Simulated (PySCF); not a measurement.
# PNH4 (SMILES N=[PH3]): M06-2X/STO-3G

Aim: the energy change on altering one bond length of PNH4 at M06-2X/STO-3G, from 2 runs. The job is set up through a Python script.

The results are computed with PySCF 2.14.0.

11 further runs of the same task are left out: 11 set aside as unsound or not needed.

## Step 1: The molecule

The species is PNH4 (6 atoms), meant as a singlet with charge 0. As SMILES, `N=[PH3]`. The coordinates come from a GFN2-xTB relaxation.

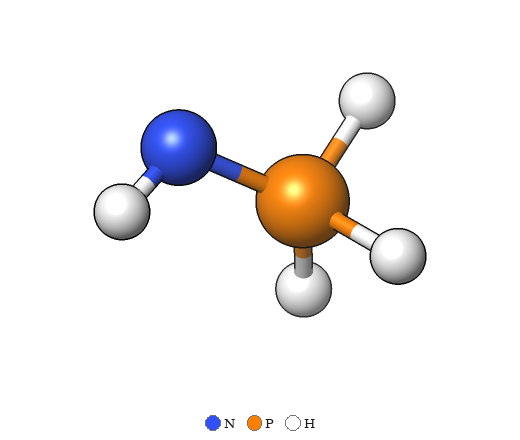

Viewed from a chosen angle; nitrogen blue, phosphorus orange, hydrogen white.

## Step 2: The energy at M06-2X/STO-3G

Contents of run.py:

```python
from pyscf import gto, dft

mol = gto.M(
    atom='''
N      1.161142    -1.346638     1.640471
P     -0.296252     0.425283    -0.154088
H      1.956358    -2.871004     0.819669
H     -2.456039    -0.339338    -1.476386
H      0.879252     1.759014    -2.113319
H     -1.244479     2.372683     1.283653
''',
    max_memory=1860,
    verbose=4,
    basis='sto-3g',
    spin=0,
    unit='bohr',
)

calc0 = dft.RKS(mol, xc='m06-2x')
calc0.conv_tol = 1e-10
calc0.grids.level = 5
calc0.kernel()
if not calc0.converged:
    calc0 = calc0.newton().run(calc0.mo_coeff, calc0.mo_occ)

e_tot = calc0.e_tot
print('E(%s) = %.9f' % ('M06-2X', e_tot))
```

On the command line:

```sh
OMP_NUM_THREADS=1 python run.py
```

The log of the run:

```text
PySCF version 2.14.0

[INPUT] num. atoms = 6
[INPUT] num. electrons = 26
[INPUT] charge = 0
[INPUT] spin (= nelec alpha-beta = 2S) = 0
[INPUT] symmetry False subgroup None
[INPUT] Mole.unit = bohr
[INPUT] Symbol           X                Y                Z      unit          X                Y                Z       unit  Magmom
[INPUT]  1 N      0.614449885042  -0.712610140959   0.868099868375 AA    1.161142000000  -1.346638000000   1.640471000000 Bohr   0.0
[INPUT]  2 P     -0.156769807089   0.225050071792  -0.081539858076 AA   -0.296252000000   0.425283000000  -0.154088000000 Bohr   0.0
[INPUT]  3 H      1.035260070001  -1.519269889260   0.433750155298 AA    1.956358000000  -2.871004000000   0.819669000000 Bohr   0.0
[INPUT]  4 H     -1.299679867931  -0.179569936399  -0.781269825721 AA   -2.456039000000  -0.339338000000  -1.476386000000 Bohr   0.0
[INPUT]  5 H      0.465280121056   0.930830122489  -1.118320254204 AA    0.879252000000   1.759014000000  -2.113319000000 Bohr   0.0
[INPUT]  6 H     -0.658549926269   1.255569772337   0.679279914329 AA   -1.244479000000   2.372683000000   1.283653000000 Bohr   0.0

nuclear repulsion = 66.1910153189174
number of shells = 12
number of NR pGTOs = 54
number of NR cGTOs = 18
basis = sto-3g
ecp = {}

******** <class 'pyscf.dft.rks.RKS'> ********
method = RKS
initial guess = minao
damping factor = 0
level_shift factor = 0
DIIS = <class 'pyscf.scf.diis.CDIIS'>
diis_start_cycle = 1
diis_space = 8
diis_damp = 0
SCF conv_tol = 1e-10
SCF conv_tol_grad = None
SCF max_cycles = 50
direct_scf = True
direct_scf_tol = 1e-13
XC library pyscf.dft.libxc version 7.0.0
    S. Lehtola, C. Steigemann, M. J.T. Oliveira, and M. A.L. Marques.,  SoftwareX 7, 1–5 (2018)
XC functionals = m06-2x
    Y. Zhao and D. G. Truhlar.,  Theor. Chem. Acc. 120, 215 (2008)
    Y. Zhao and D. G. Truhlar.,  Theor. Chem. Acc. 120, 215 (2008)
radial grids:
    Treutler-Ahlrichs [JCP 102, 346 (1995); DOI:10.1063/1.469408] (M4) radial grids

becke partition: Becke, JCP 88, 2547 (1988); DOI:10.1063/1.454033
pruning grids: <function nwchem_prune>
grids dens level: 5
symmetrized grids: False
atomic radii adjust function: <function treutler_atomic_radii_adjust>
small_rho_cutoff = 0
Set gradient conv threshold to 1e-05
Initial guess from minao.
tot grids = 179864
init E= -393.966564948342
  HOMO = -0.2495644289388  LUMO = 0.204525751542663  gap/eV = 12.35642
cycle= 1 E= -393.606287970117  delta_E= 0.36  |g|= 0.603  |ddm|= 2.89
  HOMO = 0.0216166708585595  LUMO = 0.276858553772088  gap/eV = 6.94549
cycle= 2 E= -393.412998504276  delta_E= 0.193  |g|= 1.05  |ddm|= 2.79
  HOMO = -0.117826606308135  LUMO = 0.299190443637033  gap/eV = 11.34761
cycle= 3 E= -393.749281622254  delta_E= -0.336  |g|= 0.0227  |ddm|= 1.76
  HOMO = -0.13299712037489  LUMO = 0.29654821042664  gap/eV = 11.68852
cycle= 4 E= -393.749545669612  delta_E= -0.000264  |g|= 0.00657  |ddm|= 0.0573
  HOMO = -0.13548433226935  LUMO = 0.296205440390871  gap/eV = 11.74688
cycle= 5 E= -393.749570398232  delta_E= -2.47e-05  |g|= 0.0016  |ddm|= 0.02
  HOMO = -0.134890733071396  LUMO = 0.29675464841624  gap/eV = 11.74567
cycle= 6 E= -393.749572052115  delta_E= -1.65e-06  |g|= 0.000363  |ddm|= 0.00502
  HOMO = -0.134802910878842  LUMO = 0.296722910619298  gap/eV = 11.74242
cycle= 7 E= -393.749572155215  delta_E= -1.03e-07  |g|= 3.99e-05  |ddm|= 0.00187
  HOMO = -0.134811951674546  LUMO = 0.296731343470202  gap/eV = 11.74289
cycle= 8 E= -393.749572156362  delta_E= -1.15e-09  |g|= 8.17e-06  |ddm|= 0.000154
  HOMO = -0.134815014245009  LUMO = 0.296730861524199  gap/eV = 11.74296
cycle= 9 E= -393.749572156402  delta_E= -4.01e-11  |g|= 7.82e-07  |ddm|= 2.74e-05
  HOMO = -0.134815079917799  LUMO = 0.296731017992188  gap/eV = 11.74297
Extra cycle  E= -393.749572156403  delta_E= -7.96e-13  |g|= 3.94e-07  |ddm|= 2.93e-06
converged SCF energy = -393.749572156403
E(M06-2X) = -393.749572156
```

Wall time 3.3 s (1 thread of Arm Neoverse V2, shared host); peak memory 0.2 GiB.

## Step 3: The distorted shape at the same level

Contents of run.py:

```python
from pyscf import gto, dft

molecule = gto.M(
    atom='''
N      3.784435    -4.536072     4.870656
P     -0.296252     0.425283    -0.154088
H      4.579651    -6.060439     4.049853
H     -2.456039    -0.339338    -1.476386
H      0.879252     1.759014    -2.113319
H     -1.244479     2.372683     1.283653
''',
    max_memory=1860,
    basis='sto-3g',
    verbose=4,
    unit='bohr',
)

mf = dft.RKS(molecule)
mf.xc = 'm06-2x'
mf.conv_tol = 1e-10
mf.grids.level = 5
mf.kernel()
if not mf.converged:
    mf = mf.newton().run(mf.mo_coeff, mf.mo_occ)

e_tot = mf.e_tot
print('E(%s) = %.9f' % ('M06-2X', e_tot))
```

On the command line:

```sh
OMP_NUM_THREADS=1 python run.py
```

The log of the run:

```text
PySCF version 2.14.0

[INPUT] num. atoms = 6
[INPUT] num. electrons = 26
[INPUT] charge = 0
[INPUT] spin (= nelec alpha-beta = 2S) = 0
[INPUT] symmetry False subgroup None
[INPUT] Mole.unit = bohr
[INPUT] Symbol           X                Y                Z      unit          X                Y                Z       unit  Magmom
[INPUT]  1 N      2.002636758208  -2.400385929492   2.577440157431 AA    3.784435000000  -4.536072000000   4.870656000000 Bohr   0.0
[INPUT]  2 P     -0.156769807089   0.225050071792  -0.081539858076 AA   -0.296252000000   0.425283000000  -0.154088000000 Bohr   0.0
[INPUT]  3 H      2.423446943167  -3.207046206971   2.143089915176 AA    4.579651000000  -6.060439000000   4.049853000000 Bohr   0.0
[INPUT]  4 H     -1.299679867931  -0.179569936399  -0.781269825721 AA   -2.456039000000  -0.339338000000  -1.476386000000 Bohr   0.0
[INPUT]  5 H      0.465280121056   0.930830122489  -1.118320254204 AA    0.879252000000   1.759014000000  -2.113319000000 Bohr   0.0
[INPUT]  6 H     -0.658549926269   1.255569772337   0.679279914329 AA   -1.244479000000   2.372683000000   1.283653000000 Bohr   0.0

nuclear repulsion = 38.5043604109223
number of shells = 12
number of NR pGTOs = 54
number of NR cGTOs = 18
basis = sto-3g
ecp = {}

******** <class 'pyscf.dft.rks.RKS'> ********
method = RKS
initial guess = minao
damping factor = 0
level_shift factor = 0
DIIS = <class 'pyscf.scf.diis.CDIIS'>
diis_start_cycle = 1
diis_space = 8
diis_damp = 0
SCF conv_tol = 1e-10
SCF conv_tol_grad = None
SCF max_cycles = 50
direct_scf = True
direct_scf_tol = 1e-13
XC library pyscf.dft.libxc version 7.0.0
    S. Lehtola, C. Steigemann, M. J.T. Oliveira, and M. A.L. Marques.,  SoftwareX 7, 1–5 (2018)
XC functionals = m06-2x
    Y. Zhao and D. G. Truhlar.,  Theor. Chem. Acc. 120, 215 (2008)
    Y. Zhao and D. G. Truhlar.,  Theor. Chem. Acc. 120, 215 (2008)
radial grids:
    Treutler-Ahlrichs [JCP 102, 346 (1995); DOI:10.1063/1.469408] (M4) radial grids

becke partition: Becke, JCP 88, 2547 (1988); DOI:10.1063/1.454033
pruning grids: <function nwchem_prune>
grids dens level: 5
symmetrized grids: False
atomic radii adjust function: <function treutler_atomic_radii_adjust>
small_rho_cutoff = 0
Set gradient conv threshold to 1e-05
[... 1 set-up line as earlier in the session ...]
tot grids = 179864
init E= -393.162341146279

WARN: HOMO -0.186090134305191 == LUMO -0.185685297384141

cycle= 1 E= -393.634589704649  delta_E= -0.472  |g|= 0.142  |ddm|= 2.74
  HOMO = -0.173517444493513  LUMO = 0.0494992444323858  gap/eV = 6.06859
cycle= 2 E= -393.643480256174  delta_E= -0.00889  |g|= 0.039  |ddm|= 0.364
  HOMO = -0.195408475420261  LUMO = 0.0250977923517861  gap/eV = 6.00028
cycle= 3 E= -393.644092085112  delta_E= -0.000612  |g|= 0.00463  |ddm|= 0.0741
  HOMO = -0.193469762662471  LUMO = 0.0239322949727122  gap/eV = 5.91581
cycle= 4 E= -393.644101337716  delta_E= -9.25e-06  |g|= 0.000652  |ddm|= 0.00891
  HOMO = -0.193748361436244  LUMO = 0.0243545127243237  gap/eV = 5.93488
cycle= 5 E= -393.644101730784  delta_E= -3.93e-07  |g|= 0.000225  |ddm|= 0.00211
  HOMO = -0.193738789501917  LUMO = 0.0243354977860141  gap/eV = 5.93410
cycle= 6 E= -393.644101955855  delta_E= -2.25e-07  |g|= 0.000219  |ddm|= 0.00145
  HOMO = -0.193737785191028  LUMO = 0.0243378121189679  gap/eV = 5.93414
cycle= 7 E= -393.644102225526  delta_E= -2.7e-07  |g|= 0.000219  |ddm|= 0.00174
  HOMO = -0.193737690849799  LUMO = 0.0243466129478601  gap/eV = 5.93438
cycle= 8 E= -393.644103655134  delta_E= -1.43e-06  |g|= 0.000216  |ddm|= 0.00929
  HOMO = -0.193800881593801  LUMO = 0.0305479223920384  gap/eV = 6.10484
cycle= 9 E= -393.644119029447  delta_E= -1.54e-05  |g|= 0.000155  |ddm|= 0.436
  HOMO = -0.193795880579598  LUMO = 0.0236372948460621  gap/eV = 5.91666
cycle= 10 E= -393.644125589478  delta_E= -6.56e-06  |g|= 5.06e-05  |ddm|= 0.137
  HOMO = -0.193779623283215  LUMO = 0.0236752953592282  gap/eV = 5.91725
cycle= 11 E= -393.644126066718  delta_E= -4.77e-07  |g|= 2.23e-05  |ddm|= 0.0475
  HOMO = -0.193780077310759  LUMO = 0.0243503926910241  gap/eV = 5.93563
cycle= 12 E= -393.644126083196  delta_E= -1.65e-08  |g|= 5.76e-06  |ddm|= 0.00892
  HOMO = -0.193778535965589  LUMO = 0.0244078370149048  gap/eV = 5.93715
cycle= 13 E= -393.644126080814  delta_E= 2.38e-09  |g|= 3.14e-06  |ddm|= 0.0049
  HOMO = -0.193779246338921  LUMO = 0.0244487167045796  gap/eV = 5.93829
cycle= 14 E= -393.644126084122  delta_E= -3.31e-09  |g|= 3.41e-07  |ddm|= 0.00352
  HOMO = -0.193779177337558  LUMO = 0.0244404424613335  gap/eV = 5.93806
cycle= 15 E= -393.644126084149  delta_E= -2.67e-11  |g|= 7.65e-08  |ddm|= 0.000381
  HOMO = -0.193779177565904  LUMO = 0.0244401450101815  gap/eV = 5.93805
Extra cycle  E= -393.644126084149  delta_E= 5.68e-14  |g|= 7.47e-08  |ddm|= 4.59e-07
converged SCF energy = -393.644126084149
E(M06-2X) = -393.644126084
```

Wall time 4.8 s (1 thread of Arm Neoverse V2, shared host); peak memory 0.2 GiB.

## Step 4: What came out

Level: M06-2X/STO-3G.

| quantity | value |
| --- | --- |
| first shape: total energy | -393.74957 Eh |
| first shape: dipole moment | 3.19 D |
| first shape: HOMO energy | -3.67 eV |
| first shape: LUMO energy | 8.07 eV |
| first shape: HOMO–LUMO gap | 11.74 eV |
| distorted shape: total energy | -393.64413 Eh |
| distorted shape: dipole moment | 1.00 D |
| distorted shape: HOMO energy | -5.27 eV |
| distorted shape: LUMO energy | 0.67 eV |
| distorted shape: HOMO–LUMO gap | 5.94 eV |
| energy change with the N1–P2 bond stretched from 1.541 to 4.316 Å | 2.869 eV |

What this shows: With the N1–P2 bond stretched from 1.541 to 4.316 Å the energy rises by 2.87 eV (66 kcal/mol). The first shape isn't relaxed at this level, so the change isn't measured from a minimum. A restricted reference can't describe the breaking bond well at this length. The minimal basis adds a large error of its own.
